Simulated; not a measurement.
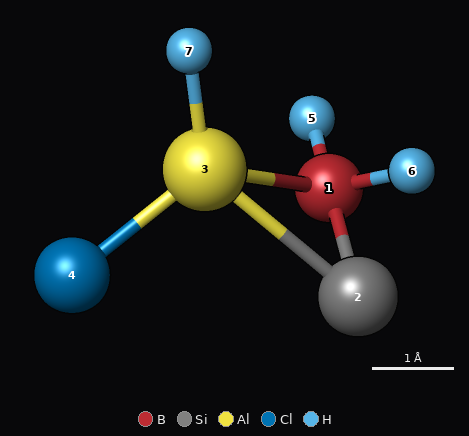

**Figure 1.** The input geometry (ball-and-stick view, seen at a tilt; atoms are numbered from 1 in the order of the input). Sticks mark near contacts. Bond lengths as drawn: Al–B 2.31 Å, Al–Cl 2.11 Å, Al–H 1.58 Å, Al–Si 2.52 Å, B–H 1.19 to 1.31 Å and B–Si 1.82 Å.

**AlBSiH3Cl: single-point calculation**

- system: AlBSiH3Cl
- method: RKS B3LYP-D4/def2-TZVPP

The geometry is a minimum found at another level. The geometry comes from this level: PBE0-D4/def2-TZVP.

Log
```
Functional definition: B3LYP
  name "B3LYP"
  cite "Stephens, Devlin, Chabalowski & Frisch, J. Phys. Chem. 98, 11623 (1994) doi:10.1021/j100096a001"
  cite "Becke, Phys. Rev. A 38, 3098 (1988) doi:10.1103/PhysRevA.38.3098"
  cite "Lee, Yang & Parr, Phys. Rev. B 37, 785 (1988) doi:10.1103/PhysRevB.37.785"
  cite "Vosko, Wilk & Nusair, Can. J. Phys. 58, 1200 (1980) doi:10.1139/p80-159"
  parameter a0 = 0.2
  parameter ax = 0.72
  parameter ac = 0.81
  exchange = (1 - a0 - ax)*slater_x + ax*b88_x + a0*exact_x
  correlation = (1 - ac)*vwn_rpa_c + ac*lyp_c
1243 factors; their error is unknown
mean field evaluation 1: about -27719.0484 eV, gradient 4.4e1 eV
mean field evaluation 2: about -27708.4233 eV, gradient 6.5e1 eV
mean field evaluation 4: about -27725.0065 eV, gradient 5.1e0 eV
mean field evaluation 8: about -27725.1142 eV, gradient 2.3e-1 eV
mean field evaluation 16: about -27725.1143 eV, gradient 5.7e-5 eV
mean field -27725.11426497 eV, -1018.8791564804 hartree, gradient 5.7e-5 eV, S^2 0.000000; 0 other end points of the search recorded, 0 dependent functions left out
reference -27725.11453842 eV, -1018.8791665292 hartree; 26, 26 occupied and 173, 173 virtual orbitals, 1243 factors
Total energy: -27725.43513414 eV, -1018.8909482047 hartree
```

This output came from the following input.

The input
```yaml
crystal:
  periodic: [false, false, false]
  atoms:
    - {symbol: B, position_ang: [-1.080825, 0.640643, -0.021817]}
    - {symbol: Si, position_ang: [0.238122, 1.597355, -0.832167]}
    - {symbol: Al, position_ang: [0.788889, -0.719309, 0.002551]}
    - {symbol: Cl, position_ang: [1.462956, -1.684702, -1.744924]}
    - {symbol: H, position_ang: [-1.970918, 0.042608, 0.493865]}
    - {symbol: H, position_ang: [-0.528491, 1.556796, 0.726129]}
    - {symbol: H, position_ang: [1.090268, -1.433392, 1.376353]}
basis:
  gaussian: {orbitals: def2-TZVPP}
hamiltonian: {xc: {name: B3LYP}, dispersion: d4}
```

Command:
```bash
dft run in.yaml --threads 2 --pin off --events-out ev --progress --plain --max-ram 4352MiB
```

Summary

```csv
quantity,value
outcome,converged
total energy,−27725.4351 eV
mean-field energy,−27725.1145 eV
dispersion energy,−0.3206 eV
SCF solution under orbital rotations,stable
hardware,"2 threads of Arm Neoverse V1, 95 GiB of memory available, shared host"
wall time,3.9 s (CPU time 7.4 s)
peak memory,0.36 GiB
```
